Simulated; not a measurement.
**AlH (singlet): correlated methods under varied settings at distance Al1–H2 = 3.086 Å**

Aim: run AlH (singlet) at one geometry under a spread of methods and options, and see what each costs and gives.

Method: the settings change from run to run; program: unnamed code, Gaussian basis.

17 further runs of the same task are left out: 10 that didn't finish, 7 set aside as unsound or not needed.

### Step 1. What is computed

The geometry derives from a PBE0/def2-TZVP stationary point (not a proven minimum). One bond is set to the value named and the two fragments are kept rigid.

2 atoms, charge 0, spin multiplicity 1.

Atoms are counted from 1 here; the program's logs count them from 0.

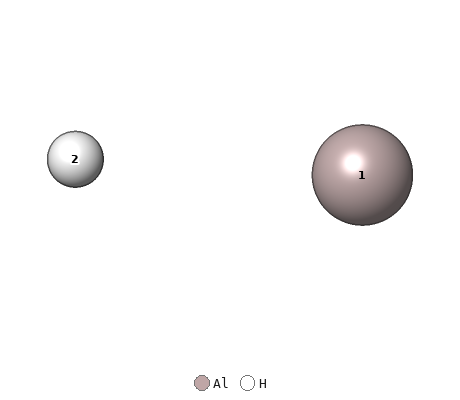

The structure; aluminium light grey, hydrogen white; atoms are numbered from 1 in the order of the file.

Geometry (Å):

```
Al    0.0000    0.0000    0.0000
H     0.0000    0.0000    3.0860
```

### Step 2. HF/def2-TZVP

Input file in.yaml:

```yaml
crystal:
  periodic: [false, false, false]
  atoms:
    - {symbol: Al, position_ang: [0.000000, 0.000000, 0.000000]}
    - {symbol: H, position_ang: [0.000000, 0.000000, 3.086000]}
basis:
  gaussian: {orbitals: def2-TZVP}
magnetization: {spin_polarized: true, initial_magnetization: 0}
hamiltonian: {xc: hf, pseudopotentials: {relativity: none}}
output: {orbitals: {seedname: orbitals}}
```

Run with:

```console
> dft run in.yaml --threads 1 --pin off --events-out ev --progress --plain --max-ram 2393MiB
```

What it wrote:

```text
Functional definition: HF
  name "HF"
  cite "Fock, Z. Phys. 61, 126 (1930) doi:10.1007/BF01340294"
  parent pbe
  exchange = exact_x
  correlation = 0
361 factors; their error is unknown
mean field evaluation 1: about -6593.5813 eV, gradient 7.4e0 eV
mean field evaluation 2: about -6594.7824 eV, gradient 1.9e0 eV
mean field evaluation 4: about -6594.8276 eV, gradient 1.9e-1 eV
mean field evaluation 8: about -6594.8912 eV, gradient 2.3e-5 eV
mean field evaluation 16: about -6595.5445 eV, gradient 2.0e-4 eV
mean field evaluation 32: about -6595.5438 eV, gradient 8.1e-4 eV
mean field evaluation 64: about -6593.2045 eV, gradient 6.8e0 eV
mean field evaluation 96: about -6595.4046 eV, gradient 9.6e-1 eV
mean field evaluation 128: about -6594.8912 eV, gradient 1.7e-5 eV
mean field -6595.54379317 eV, -242.3817637790 hartree, gradient 8.7e-6 eV, S^2 0.804264; 6 other end points of the search recorded, 0 dependent functions left out
reference -6595.54379317 eV, -242.3817637790 hartree; 7, 7 occupied and 36, 36 virtual orbitals, 361 factors
Total energy: -6595.54379317 eV, -242.3817637790 hartree
```

Wall time 0.48 s (1 thread of Arm Neoverse V2, shared host).

From the report: ⟨S²⟩ of the determinant 0.804 (pure singlet: 0.00). The determinant is far from a pure spin state, so its energy mixes those of several spin states (harmless only where they are near-degenerate, as at dissociation).

### Step 3. MP2 on RHF/STO-3G

Input file in.yaml:

```yaml
crystal:
  periodic: [false, false, false]
  atoms:
    - {symbol: Al, position_ang: [0.000000, 0.000000, 0.000000]}
    - {symbol: H, position_ang: [0.000000, 0.000000, 3.086000]}
basis:
  gaussian: {orbitals: STO-3G}
magnetization: {spin_polarized: false}
correlation: {method: mp2, electrons: all}
```

The command is unchanged.

What it wrote:

```text
Functional definition: HF
  name "HF"
  cite "Fock, Z. Phys. 61, 126 (1930) doi:10.1007/BF01340294"
  parent pbe
  exchange = exact_x
  correlation = 0
101 factors; integrals over basis functions are off by at most 1.8e-5 eV
mean field evaluation 1: about -6509.4432 eV, gradient 8.1e0 eV
mean field evaluation 2: about -6509.4464 eV, gradient 8.1e0 eV
mean field evaluation 4: about -6511.0671 eV, gradient 4.8e-1 eV
mean field evaluation 8: about -6511.0663 eV, gradient 1.1e-5 eV
mean field -6511.06628922 eV, -239.2772727697 hartree, gradient 2.5e-6 eV, S^2 0.000000; 0 other end points of the search recorded, 0 dependent functions left out; unrestricted orbitals would lower it
mean field evaluation 16: about -6512.4625 eV, gradient 3.5e0 eV
unrestricted determinant -6512.62467396 eV, -239.3345423523 hartree, S^2 0.8876
reference -6511.06628922 eV, -239.2772727697 hartree; 7, 7 occupied and 3, 3 virtual orbitals, 101 factors
second order -1.60795992 eV of doubles, -0.00000000 eV of singles
Total energy: -6512.67424914 eV, -239.3363642067 hartree
```

It took 0.06 s on 1 thread of Arm Neoverse V2, shared host.

### Step 4. BCCD(T) on UHF/aug-cc-pVDZ

Input file in.yaml:

```yaml
crystal:
  periodic: [false, false, false]
  atoms:
    - {symbol: Al, position_ang: [0.000000, 0.000000, 0.000000]}
    - {symbol: H, position_ang: [0.000000, 0.000000, 3.086000]}
basis:
  gaussian: {orbitals: aug-cc-pVDZ}
magnetization: {spin_polarized: true, initial_magnetization: 0}
correlation: {method: bccd_t, electrons: outside_noble_gas}
```

Launched as before.

What it wrote:

```text
Functional definition: HF
  name "HF"
  cite "Fock, Z. Phys. 61, 126 (1930) doi:10.1007/BF01340294"
  parent pbe
  exchange = exact_x
  correlation = 0
356 factors; integrals over basis functions are off by at most 6.5e-4 eV
mean field evaluation 1: about -6593.7731 eV, gradient 7.0e0 eV
mean field evaluation 2: about -6593.7731 eV, gradient 7.0e0 eV
mean field evaluation 4: about -6594.9053 eV, gradient 5.3e-1 eV
mean field evaluation 8: about -6594.9140 eV, gradient 1.8e-4 eV
mean field evaluation 16: about -6595.5290 eV, gradient 5.0e-4 eV
mean field evaluation 32: about -6594.8691 eV, gradient 1.4e0 eV
mean field evaluation 64: about -6595.5290 eV, gradient 1.1e-6 eV
mean field evaluation 96: about -6590.8994 eV, gradient 3.0e-1 eV
mean field evaluation 128: about -6593.8689 eV, gradient 8.3e0 eV
mean field evaluation 160: about -6595.1774 eV, gradient 2.3e0 eV
mean field evaluation 192: about -6595.5290 eV, gradient 6.8e-3 eV
mean field evaluation 224: about -6587.6007 eV, gradient 6.7e-2 eV
mean field evaluation 256: about -6592.8977 eV, gradient 5.0e-2 eV
mean field evaluation 288: about -6584.4762 eV, gradient 6.5e0 eV
mean field evaluation 320: about -6595.4244 eV, gradient 1.2e0 eV
mean field evaluation 352: about -6592.0018 eV, gradient 4.0e0 eV
mean field evaluation 384: about -6592.8848 eV, gradient 3.3e-1 eV
mean field evaluation 416: about -6594.9140 eV, gradient 1.7e-3 eV
mean field evaluation 448: about -6595.2821 eV, gradient 1.5e-1 eV
mean field evaluation 480: about -6587.9333 eV, gradient 1.5e-2 eV
mean field evaluation 512: about -6595.2859 eV, gradient 1.1e-1 eV
mean field evaluation 544: about -6592.0303 eV, gradient 4.6e0 eV
mean field evaluation 576: about -6594.7555 eV, gradient 4.2e0 eV
mean field -6595.52898061 eV, -242.3812194275 hartree, gradient 1.0e-6 eV, S^2 0.797074; 18 other end points of the search recorded, 0 dependent functions left out
determinant -6595.52898061 eV, -242.3812194275 hartree, with singles and doubles -6597.23631503 eV, -242.4439628101 hartree
determinant -6595.28790909 eV, -242.3723602122 hartree, with singles and doubles -6596.61609411 eV, -242.4211701115 hartree
determinant -6592.89786347 eV, -242.2845276557 hartree, with singles and doubles -6595.45200001 eV, -242.3783904424 hartree
determinant -6590.89049162 eV, -242.2107581011 hartree, with singles and doubles -6592.67190650 eV, -242.2762238904 hartree
5 core orbitals not correlated: weight in the atoms' cores, before any rotation towards them, 1.000 or more for the frozen orbitals, at most 0.000 for the correlated occupied ones
reference -6595.52898061 eV, -242.3812194275 hartree; 2, 2 occupied and 29, 29 virtual orbitals, 356 factors
second order -0.98740240 eV of doubles, -0.00000000 eV of singles
cycle   1  -1.81700513 eV  change   -1.4e-1 eV  update   5.8e-2
cycle   2  -1.79067214 eV  change    2.6e-2 eV  update   3.1e-2
cycle   3  -1.79283310 eV  change   -2.2e-3 eV  update   2.2e-2
cycle   4  -1.82353166 eV  change   -3.1e-2 eV  update   1.7e-2
cycle   5  -1.89289891 eV  change   -6.9e-2 eV  update   1.4e-2
cycle   6  -1.88746433 eV  change    5.4e-3 eV  update   1.1e-2
cycle   7  -1.96101517 eV  change   -7.4e-2 eV  update   1.0e-2
cycle   8  -1.85482605 eV  change    1.1e-1 eV  update   1.1e-2
cycle   9  -1.89187792 eV  change   -3.7e-2 eV  update   3.9e-3
cycle  10  -1.88744002 eV  change    4.4e-3 eV  update   3.7e-3
cycle  11  -1.85050369 eV  change    3.7e-2 eV  update   2.9e-3
cycle  12  -1.85124120 eV  change   -7.4e-4 eV  update   1.6e-3
cycle  13  -1.84935233 eV  change    1.9e-3 eV  update   1.1e-3
cycle  14  -1.84916251 eV  change    1.9e-4 eV  update   6.6e-4
cycle  15  -1.84952323 eV  change   -3.6e-4 eV  update   5.1e-4
cycle  16  -1.85130882 eV  change   -1.8e-3 eV  update   3.3e-4
cycle  17  -1.85126655 eV  change    4.2e-5 eV  update   9.3e-5
cycle  18  -1.85129978 eV  change   -3.3e-5 eV  update   4.7e-5
cycle  19  -1.85129247 eV  change    7.3e-6 eV  update   2.1e-5
cycle  20  -1.85129706 eV  change   -4.6e-6 eV  update   8.4e-6
cycle  21  -1.85129651 eV  change    5.4e-7 eV  update   5.4e-6
cycle  22  -1.85129460 eV  change    1.9e-6 eV  update   2.8e-6
cycle  23  -1.85129386 eV  change    7.4e-7 eV  update   1.4e-6
perturbative correction -0.09265679 eV, -0.0034050741 hartree
Total energy: -6597.47293126 eV, -242.4526582960 hartree
```

Run time: 1.6 s. Hardware: 1 thread of Arm Neoverse V2, shared host.

From the report: ⟨S²⟩ of the determinant 0.797 (pure singlet: 0.00); correlation -1.9440 eV; largest double amplitude 0.16. The determinant is far from a pure spin state, so its energy mixes those of several spin states (harmless only where they are near-degenerate, as at dissociation).

### Step 5. CASSCF(2,2)/def2-TZVP

Input file in.yaml:

```yaml
crystal:
  periodic: [false, false, false]
  atoms:
    - {symbol: Al, position_ang: [0.000000, 0.000000, 0.000000]}
    - {symbol: H, position_ang: [0.000000, 0.000000, 3.086000]}
basis:
  gaussian: {orbitals: def2-TZVP}
correlation: {active_space: {window: {electrons: 2, orbitals: 2}}}
```

Same command.

What it wrote:

```text
Functional definition: HF
  name "HF"
  cite "Fock, Z. Phys. 61, 126 (1930) doi:10.1007/BF01340294"
  parent pbe
  exchange = exact_x
  correlation = 0
274 factors; integrals over basis functions are off by at most 7.5e-4 eV
mean field evaluation 1: about -6593.6442 eV, gradient 1.0e1 eV
mean field evaluation 2: about -6593.6448 eV, gradient 1.0e1 eV
mean field evaluation 4: about -6594.8867 eV, gradient 9.4e-1 eV
mean field evaluation 8: about -6594.8913 eV, gradient 1.9e-5 eV
mean field evaluation 16: about -6587.2678 eV, gradient 3.7e-1 eV
mean field evaluation 32: about -6587.2678 eV, gradient 3.7e-1 eV
mean field -6594.89128937 eV, -242.3577847065 hartree, gradient 1.5e-6 eV, S^2 0.000000; 3 other end points of the search recorded, 0 dependent functions left out
reference -6594.89128937 eV, -242.3577847065 hartree; 7, 7 occupied and 36, 36 virtual orbitals, 274 factors
state -6595.97628342 eV, -242.3976575023 hartree
Total energy: -6595.97628342 eV, -242.3976575023 hartree
```

It took 0.42 s on 1 thread of Arm Neoverse V2, shared host.

From the report: 4 determinants; active occupations 1.76, 0.24.

### Step 6. FCI/cc-pVDZ

Input file in.yaml:

```yaml
crystal:
  periodic: [false, false, false]
  atoms:
    - {symbol: Al, position_ang: [0.000000, 0.000000, 0.000000]}
    - {symbol: H, position_ang: [0.000000, 0.000000, 3.086000]}
basis:
  gaussian: {orbitals: cc-pVDZ}
correlation: {method: fci, electrons: outside_noble_gas}
accuracy: high
```

Launched as before.

What it wrote:

```text
Functional definition: HF
  name "HF"
  cite "Fock, Z. Phys. 61, 126 (1930) doi:10.1007/BF01340294"
  parent pbe
  exchange = exact_x
  correlation = 0
402 factors; integrals over basis functions are off by at most 2.6e-9 eV
mean field evaluation 1: about -6593.4642 eV, gradient 1.0e1 eV
mean field evaluation 2: about -6593.4646 eV, gradient 1.0e1 eV
mean field evaluation 4: about -6594.7750 eV, gradient 7.2e-1 eV
mean field evaluation 8: about -6594.7810 eV, gradient 1.6e-4 eV
mean field -6594.78095144 eV, -242.3537298624 hartree, gradient 2.0e-8 eV, S^2 0.000000; 0 other end points of the search recorded, 0 dependent functions left out; unrestricted orbitals would lower it
mean field evaluation 16: about -6595.4185 eV, gradient 2.1e0 eV
5 core orbitals not correlated: weight in the atoms' cores, before any rotation towards them, 1.000 or more for the frozen orbitals, at most 0.000 for the correlated occupied ones
reference -6594.78095144 eV, -242.3537298624 hartree; 2, 2 occupied and 16, 16 virtual orbitals, 402 factors
state -6597.32795972 eV, -242.4473306903 hartree
Total energy: -6597.32795972 eV, -242.4473306903 hartree
```

It took 0.63 s on 1 thread of Arm Neoverse V2, shared host.

From the report: 6,129 determinants, symmetry A1.

[end of part 1 of 2]
